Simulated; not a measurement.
System: Li$_{2}$O, space group I4/mmm, 3 atoms in the cell, uniaxial (y) strain +5.2%.

```cif
data_structure
_symmetry_space_group_name_H-M 'P 1'
_symmetry_Int_Tables_number 1
_cell_length_a 3.3179
_cell_length_b 3.2334
_cell_length_c 3.3179
_cell_angle_alpha 60.839
_cell_angle_beta 58.323
_cell_angle_gamma 60.839
_cell_volume 25.14
loop_
_atom_site_label
_atom_site_type_symbol
_atom_site_fract_x
_atom_site_fract_y
_atom_site_fract_z
_atom_site_occupancy
Li1 Li 0.25000 0.25000 0.25000 1
Li2 Li 0.75000 0.75000 0.75000 1
O1 O 0.00000 0.00000 0.00000 1
```

Level of theory: DFT, r2SCAN, plane waves, PAW, no spin polarisation, 10×10×10 k mesh, 500 eV cutoff.

Predict the main features of the density of states.

There is a gap; over the k points computed it is 5.55 eV (indirect; the smallest direct gap is 5.76 eV). The upper group of valence states starts about 2.8 eV under the valence-band top, with a gap beneath it; it holds about 6 electrons a cell. Within the window shown, the tallest peak of the filled states lies 0.8 eV under the valence-band top, at about 3.5 states per eV and cell.

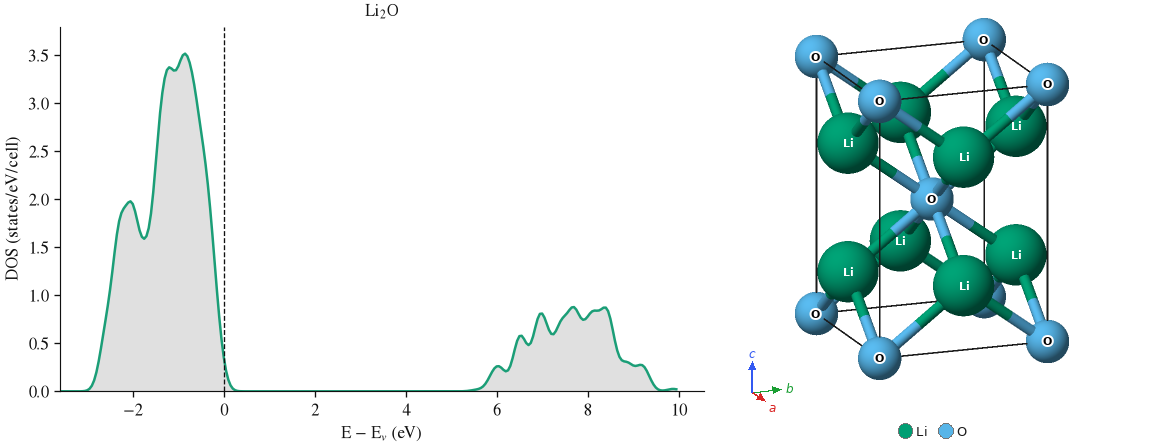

Density of states, beside the structure. Energies are counted from the top of the valence band. The curve is built from the levels of the k mesh with Gaussians 0.3 eV wide, which also blur the band edges.

Cost: the r2SCAN single point behind this (3 atoms in its input) took 1.8 s on 4 threads of Arm Neoverse V1. Launch command: `dft run input.yaml --threads 4 --pin off --max-ram 4608MiB --backend cpu --events-out ev --progress --plain --runs-dir out`. The host was shared, and the program was a development build.
